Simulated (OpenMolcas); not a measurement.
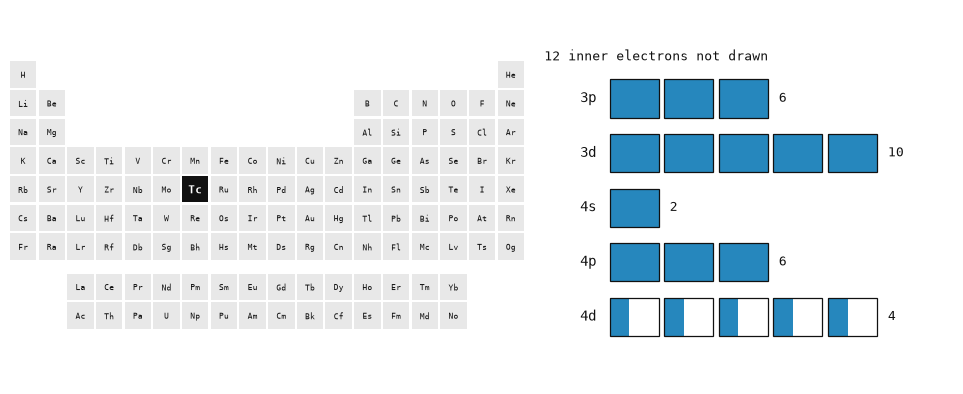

Fig. 1: Left, the place of technetium in the periodic table; right, the outer shells of the leading configuration of the lowest level: a box for each of the 2l + 1 orbitals, shaded by the share of the shell that is filled, with the electron count at the right.

Multiconfigurational calculation for Tc³⁺ (part 1 of 2)

System: Tc³⁺.
Method: state-averaged CASSCF, active space 4 electrons in the shell 4d, basis ANO-R0, X2C scalar Hamiltonian, spin-orbit coupling by RASSI with atomic mean-field integrals (OpenMolcas).

**Key numbers**

| quantity | value |
| --- | --- |
| outcome | converged |
| lowest level | 4d⁴ ⁵D₀ |
| first excited level | 4d⁴ ⁵D₁, 243 cm⁻¹ |
| energy of the lowest spin-free term | −4281.16085 hartree |
| energy of the lowest spin-orbit level | −4281.16701 hartree |
| largest spread among components of a term | 0.0 cm⁻¹ |
| hardware | 1 thread of Arm Neoverse V1, 24 GiB of memory available, shared host |
| wall time | 21 s |

**Notes**

Without dynamic correlation the splittings between terms come out too large, often by 20 to 50 %. Caveats: small basis contracted for the neutral atom, rough for a high charge; only configurations of the active space are included; spin-free states above about 34,000 cm⁻¹ are left out of the spin-orbit step; levels of higher terms that fall inside the range are not drawn.

**The input**
```
&GATEWAY
Coord
1

Tc 0.0 0.0 0.0
Basis=ANO-R0
Group=XYZ
NoMove
AngMom=0.0 0.0 0.0
AMFI
&SEWARD
&RASSCF
FileOrb=start.orb
Symmetry=1
Spin=5
nActEl=4 0 0
Inactive=9 9
Ras2=5 0
CIRoot=5 5 1
SDav=5
CIMx=300
Iter=120 100
PrWF=0.3
OrbListing=Nothing
MaxOrb=0
Atom
>>> COPY $Project.JobIph JOB001
&RASSCF
FileOrb=start.orb
Symmetry=1
Spin=3
nActEl=4 0 0
Inactive=9 9
Ras2=5 0
CIRoot=45 45 1
SDav=45
CIMx=300
Iter=120 100
PrWF=0.3
OrbListing=Nothing
MaxOrb=0
Atom
CIOnly
>>> COPY $Project.JobIph JOB002
&RASSCF
FileOrb=start.orb
Symmetry=1
Spin=1
nActEl=4 0 0
Inactive=9 9
Ras2=5 0
CIRoot=50 50 1
SDav=50
CIMx=300
Iter=120 100
PrWF=0.3
OrbListing=Nothing
MaxOrb=0
Atom
CIOnly
>>> COPY $Project.JobIph JOB003
&RASSI
NrOfJobIphs=3 5 35 28
1 2 3 4 5
1 2 3 4 5 6 7 8 9 10 11 12 13 14 15 16 17 18 19 20 21 22 23 24 25 26 27
28 29 30 31 32 33 34 35
1 2 3 4 5 6 7 8 9 10 11 12 13 14 15 16 17 18 19 20 21 22 23 24 25 26 27
28
IphNames
JOB001
JOB002
JOB003
EJob
SpinOrbit
DIPRint=1.0
SOCoupling=1000.0
Subsets=2
MEES
Property=10
'ANGMOM' 1 'ANGMOM' 2 'ANGMOM' 3 'MLTPL  1' 1 'MLTPL  1' 2 'MLTPL  1' 3
'AMFI' 1 'AMFI' 2 'AMFI' 3 'MLTPL  2' 6
SOProperty=3
'ANGMOM' 1 'ANGMOM' 2 'ANGMOM' 3
```

The file start.orb holds starting orbitals from an earlier step. A driver script formed the levels outside the program, from RASSI's spin-orbit matrix and the active-space energies, averaged over the components of each term or state.

Run as:
```bash
OMP_NUM_THREADS=1 MOLCAS_MEM=2252 MOLCAS_PROJECT=a pymolcas a.inp > a.log  # once for each step of the input, in one work folder
```

**The program's output (extracts)**
```
--- SEWARD ---
Basis set label: TC.ANO-R...5S3P2D.

      Electronic valence basis set:
      ------------------
      Associated Effective Charge  43.000000 au
      Associated Actual Charge     43.000000 au
      Nuclear Model: Finite nucleus - Gaussian distribution
        Gaussian exponent, Xi/bohr**(-2):  2.14585E+08

      Shell  nPrim  nBasis  Cartesian Spherical Contaminant
         s      23       5        X
         p      16       3        X
         d      12       2                 X
                  Relativistic X2C integrals
                  Atomic mean-field integrals
--- RASSCF ---
Wave function specifications:
      -----------------------------

      Number of closed shell electrons          36
      Number of electrons in active shells       4
      Max number of holes in RAS1 space          0
      Max nr of electrons in RAS3 space          0
      Number of inactive orbitals               18
      Number of active orbitals                  5
      Number of secondary orbitals               1
      Spin quantum number                      2.0
      State symmetry                             1
Orbital specifications:
      -----------------------

      Symmetry species                           1   2
                                                ag  au
      Frozen orbitals                            0   0
      Inactive orbitals                          9   9
      Active orbitals                            5   0
      RAS1 orbitals                              0   0
      RAS2 orbitals                              5   0
      RAS3 orbitals                              0   0
      Secondary orbitals                         1   0
      Deleted orbitals                           0   0
      Number of basis functions                 15   9
      Number of CSFs                             5
      Number of root(s) required                 5
      Iter CI   SX   CI       RASSCF       Energy    max ROT     max BLB   max BLB  Level Ln srch  Step   QN
          iter iter root      energy       change     param      element    value   shift minimum  type update
 Nr of preliminary CI iterations:   1
      Total energies have been shifted. Add                -4000.00 au
        1   1    2    0  -281.16085008    0.00E+00   3.78E-09    3  15 1 -1.64E-07   0.00   0.00    SX    NO
        2   1    1    0  -281.16085008    0.00E+00   0.00E+00    3  15 1 -2.61E-09   0.00   0.00    SX    NO
        3   1    1    0  -281.16085008   -3.64E-12   0.00E+00    3  15 1 -2.61E-09   0.00   0.00    SX    NO
        4   1    1    0  -281.16085008    3.64E-12   0.00E+00    3  15 1 -2.61E-09   0.00   0.00    SX    NO
      Convergence after  4 iterations
        5   1    1    0  -281.16085008    0.00E+00   0.00E+00    3  15 1 -2.61E-09   0.00   0.00    SX    NO
      Natural orbitals and occupation numbers for root  1
      sym 1:   1.000000   1.000000   1.000000   0.000000   1.000000
      Natural orbitals and occupation numbers for root  2
      sym 1:   1.000000   1.000000   0.000000   1.000000   1.000000
      Natural orbitals and occupation numbers for root  3
      sym 1:   1.000000   0.000000   1.000000   1.000000   1.000000
::    RASSCF root number  1 Total energy:  -4281.16085008
::    RASSCF root number  2 Total energy:  -4281.16085008
::    RASSCF root number  3 Total energy:  -4281.16085008
::    RASSCF root number  4 Total energy:  -4281.16085008
::    RASSCF root number  5 Total energy:  -4281.16085008
--- RASSCF ---
Wave function specifications:
      -----------------------------

      Number of closed shell electrons          36
      Number of electrons in active shells       4
      Max number of holes in RAS1 space          0
      Max nr of electrons in RAS3 space          0
      Number of inactive orbitals               18
      Number of active orbitals                  5
      Number of secondary orbitals               1
      Spin quantum number                      1.0
      State symmetry                             1
Orbital specifications:
      -----------------------

      Symmetry species                           1   2
                                                ag  au
      Frozen orbitals                            0   0
      Inactive orbitals                          9   9
      Active orbitals                            5   0
      RAS1 orbitals                              0   0
      RAS2 orbitals                              5   0
      RAS3 orbitals                              0   0
      Secondary orbitals                         1   0
      Deleted orbitals                           0   0
      Number of basis functions                 15   9
      Number of CSFs                            45
      Number of root(s) required                45
      Iter CI   SX   CI       RASSCF       Energy    max ROT     max BLB   max BLB  Level Ln srch  Step   QN
          iter iter root      energy       change     param      element    value   shift minimum  type update
 Nr of preliminary CI iterations:   1
        1   1    0    0 -4281.05660791    0.00E+00   0.00E+00    6  14 1 -3.61E-03*  0.00   0.00    SX    NO
      Natural orbitals and occupation numbers for root  1
      sym 1:   0.431000   1.096131   0.982678   0.711634   0.778556
      Natural orbitals and occupation numbers for root  2
      sym 1:   1.109505   0.432270   0.957082   0.778487   0.722655
      Natural orbitals and occupation numbers for root  3
      sym 1:   1.078549   0.968291   0.579064   0.461521   0.912576
::    RASSCF root number  1 Total energy:  -4281.09233237
::    RASSCF root number  2 Total energy:  -4281.09233237
::    RASSCF root number  3 Total energy:  -4281.09233237
::    RASSCF root number  4 Total energy:  -4281.09233237
::    RASSCF root number  5 Total energy:  -4281.09233237
::    RASSCF root number  6 Total energy:  -4281.09233237
::    RASSCF root number  7 Total energy:  -4281.09233237
::    RASSCF root number  8 Total energy:  -4281.09233237
::    RASSCF root number  9 Total energy:  -4281.09233237
::    RASSCF root number 10 Total energy:  -4281.09233237
::    RASSCF root number 11 Total energy:  -4281.09233237
::    RASSCF root number 12 Total energy:  -4281.08388234
::    RASSCF root number 13 Total energy:  -4281.08388234
::    RASSCF root number 14 Total energy:  -4281.08388234
::    RASSCF root number 15 Total energy:  -4281.08205546
::    RASSCF root number 16 Total energy:  -4281.08205546
::    RASSCF root number 17 Total energy:  -4281.08205546
::    RASSCF root number 18 Total energy:  -4281.08205546
::    RASSCF root number 19 Total energy:  -4281.08205546
::    RASSCF root number 20 Total energy:  -4281.08205546
::    RASSCF root number 21 Total energy:  -4281.08205546
::    RASSCF root number 22 Total energy:  -4281.07497177
::    RASSCF root number 23 Total energy:  -4281.07497177
::    RASSCF root number 24 Total energy:  -4281.07497177
::    RASSCF root number 25 Total energy:  -4281.07497177
::    RASSCF root number 26 Total energy:  -4281.07497177
::    RASSCF root number 27 Total energy:  -4281.07497177
::    RASSCF root number 28 Total energy:  -4281.07497177
::    RASSCF root number 29 Total energy:  -4281.07497177
::    RASSCF root number 30 Total energy:  -4281.07497177
--- RASSCF ---
Wave function specifications:
      -----------------------------

      Number of closed shell electrons          36
      Number of electrons in active shells       4
      Max number of holes in RAS1 space          0
      Max nr of electrons in RAS3 space          0
      Number of inactive orbitals               18
      Number of active orbitals                  5
      Number of secondary orbitals               1
      Spin quantum number                      0.0
      State symmetry                             1
Orbital specifications:
      -----------------------

      Symmetry species                           1   2
                                                ag  au
      Frozen orbitals                            0   0
      Inactive orbitals                          9   9
      Active orbitals                            5   0
      RAS1 orbitals                              0   0
      RAS2 orbitals                              5   0
      RAS3 orbitals                              0   0
      Secondary orbitals                         1   0
      Deleted orbitals                           0   0
      Number of basis functions                 15   9
      Number of CSFs                            50
      Number of root(s) required                50
      Iter CI   SX   CI       RASSCF       Energy    max ROT     max BLB   max BLB  Level Ln srch  Step   QN
          iter iter root      energy       change     param      element    value   shift minimum  type update
 Nr of preliminary CI iterations:   1
        1   1    0    0 -4281.00448683    0.00E+00   0.00E+00    6  14 1 -5.41E-03*  0.00   0.00    SX    NO
      Natural orbitals and occupation numbers for root  1
      sym 1:   1.111323   0.881345   0.775848   0.967318   0.264167
      Natural orbitals and occupation numbers for root  2
      sym 1:   0.545988   1.144227   0.837225   0.962534   0.510027
      Natural orbitals and occupation numbers for root  3
      sym 1:   1.142670   0.687089   0.762435   1.006361   0.401445
::    RASSCF root number  1 Total energy:  -4281.05807352
::    RASSCF root number  2 Total energy:  -4281.05807352
::    RASSCF root number  3 Total energy:  -4281.05807352
::    RASSCF root number  4 Total energy:  -4281.05807352
::    RASSCF root number  5 Total energy:  -4281.05807352
::    RASSCF root number  6 Total energy:  -4281.05807352
::    RASSCF root number  7 Total energy:  -4281.05807352
::    RASSCF root number  8 Total energy:  -4281.05807352
::    RASSCF root number  9 Total energy:  -4281.05807352
::    RASSCF root number 10 Total energy:  -4281.05807352
::    RASSCF root number 11 Total energy:  -4281.05807352
::    RASSCF root number 12 Total energy:  -4281.05807352
::    RASSCF root number 13 Total energy:  -4281.05807352
::    RASSCF root number 14 Total energy:  -4281.05197094
::    RASSCF root number 15 Total energy:  -4281.05197094
::    RASSCF root number 16 Total energy:  -4281.05197094
::    RASSCF root number 17 Total energy:  -4281.05197094
::    RASSCF root number 18 Total energy:  -4281.05197094
::    RASSCF root number 19 Total energy:  -4281.05197094
::    RASSCF root number 20 Total energy:  -4281.05197094
::    RASSCF root number 21 Total energy:  -4281.05197094
::    RASSCF root number 22 Total energy:  -4281.05197094
::    RASSCF root number 23 Total energy:  -4281.03415182
::    RASSCF root number 24 Total energy:  -4281.02622369
::    RASSCF root number 25 Total energy:  -4281.02622369
::    RASSCF root number 26 Total energy:  -4281.02622369
::    RASSCF root number 27 Total energy:  -4281.02622369
::    RASSCF root number 28 Total energy:  -4281.02622369
::    RASSCF root number 29 Total energy:  -4281.00599171
::    RASSCF root number 30 Total energy:  -4281.00599171
```

(Continued in part 2.)
